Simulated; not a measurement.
# SnS: electron bands

A single layer of SnS with a rectangular cell, 2.9 Å from its lowest to its highest nuclei, with a = 4.333 Å and b = 4.066 Å in the plane. These bands were computed with PBE (a plane-wave cutoff of 420 eV and 6 × 7 × 1 k-points). Dots are the computed points. Zero is the top of the valence band.

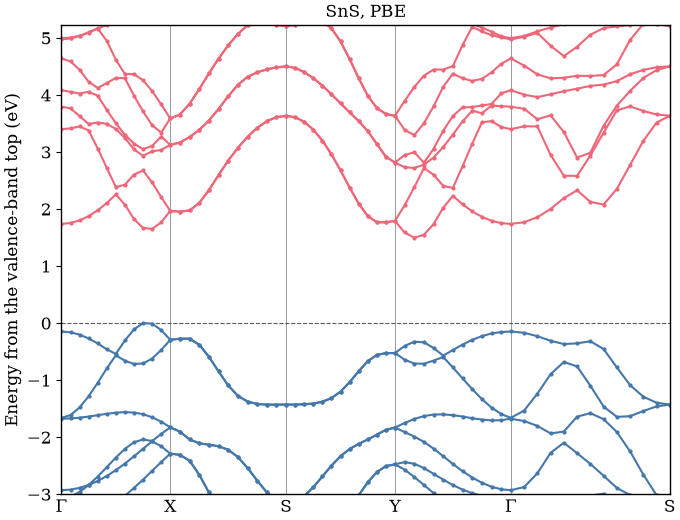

Along this path the valence-band top lies between X and Γ (about 25 % of the way from X) and the conduction-band bottom between Y and Γ (about 17 % of the way from Y). That makes an indirect gap of 1.50 eV. Vertical transitions start at 1.66 eV, between X and Γ (about 17 % of the way from X). PBE as a rule gives too small a gap, so the measured one is probably larger. Spin–orbit coupling is left out.

Cost of the run (SCF and bands, PBE, SnS, 4 atoms, k-mesh 6×7×1, cutoff 420 eV): 7.8 s of wall time on 4 threads of Arm Neoverse V2, shared host.
